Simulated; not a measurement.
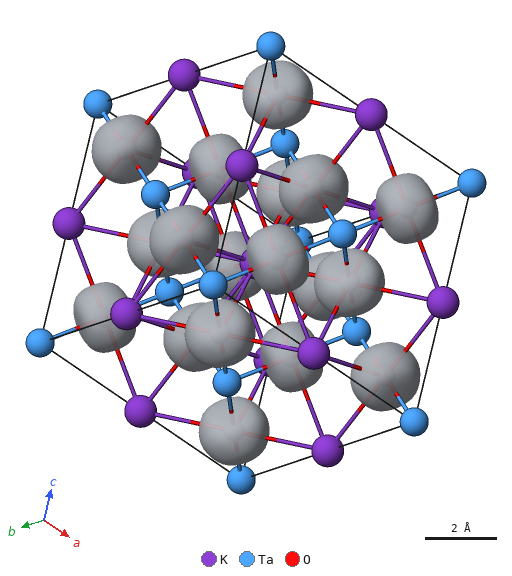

Figure 1: KTaO3. Isosurface of the electron localisation function at 0.6 (grey), seen at an oblique angle. Only the valence region is drawn (cores and ρ < 0.01 e/Å³ removed). Sticks mark near contacts.

Space group Pm-3m.

Computed with DFT PBE, scalar-relativistic, plane waves, PAW.

Input file:

```
crystal:
  lattice:
    - [-4.0243806734, 4.0243806734, 4.0243806734]
    - [4.0243806734, -4.0243806734, 4.0243806734]
    - [4.0243806734, 4.0243806734, -4.0243806734]
  atoms:
    - { symbol: K, position: [0.5, 0.5, 0.5] }
    - { symbol: K, position: [0.0, 0.0, 0.5] }
    - { symbol: K, position: [0.0, 0.5, 0.0] }
    - { symbol: K, position: [0.5, 0.0, 0.0] }
    - { symbol: Ta, position: [0.5, 0.0, 0.5] }
    - { symbol: Ta, position: [0.0, 0.5, 0.5] }
    - { symbol: Ta, position: [0.0, 0.0, 0.0] }
    - { symbol: Ta, position: [0.5, 0.5, 0.0] }
    - { symbol: O, position: [0.0, 0.75, 0.75] }
    - { symbol: O, position: [0.5, 0.25, 0.75] }
    - { symbol: O, position: [0.5, 0.75, 0.25] }
    - { symbol: O, position: [0.0, 0.25, 0.25] }
    - { symbol: O, position: [0.75, 0.5, 0.25] }
    - { symbol: O, position: [0.25, 0.0, 0.25] }
    - { symbol: O, position: [0.25, 0.5, 0.75] }
    - { symbol: O, position: [0.75, 0.0, 0.75] }
    - { symbol: O, position: [0.75, 0.25, 0.5] }
    - { symbol: O, position: [0.25, 0.75, 0.5] }
    - { symbol: O, position: [0.25, 0.25, 0.0] }
    - { symbol: O, position: [0.75, 0.75, 0.0] }
basis:
  ecutwfc: 420
  xc_grid: 2
kpoints:
  mp_grid: { grid: [2, 2, 2], shift: [0.5, 0.5, 0.5] }
hamiltonian:
  xc: pbe
scf:
  occupations: { method: gaussian, width: 0.01 }
output:
  forces: true
  stress: true
  eigenvalues: true
  write_density: true
  write_potential: true
  elf: true
  volumetric_format: npy
```

Command:

```sh
dft run input.yaml --threads 2 --pin off --max-ram 5120MiB --backend cpu --events-out ev --progress --plain --runs-dir out
```

Q: What do the ELF domains correspond to?

A: The surface consists of twelve regions wrapped around O (the valence shell of each), counted in one cell of 20 atoms. Any copies at cell faces, edges or corners count once.

Values along the shortest contacts:
Ta–O (2.01 Å): the ELF peaks at about 0.80 in the valence shell of O, 0.6 Å from its nucleus, and drops to about 0.20 between the two atoms (no localised pair shows between them). K–O (2.85 Å): the ELF is about 0.05 at the midpoint (an ionic contact with no shared pair).

Q: Does the calculation make it a metal, or give it a gap?

A: It is gapped, with a Kohn–Sham gap of 2.2 eV on the k-point mesh (the band edges may lie off the mesh, which would make the gap smaller).

The PBE single point behind this (20 atoms in its input) took 8.4 s (wall time) on 2 threads of Intel Xeon at 2.5 GHz (Skylake/Cascade Lake), with a peak memory of 0.59 GiB. The host was shared, and the program was a development build.
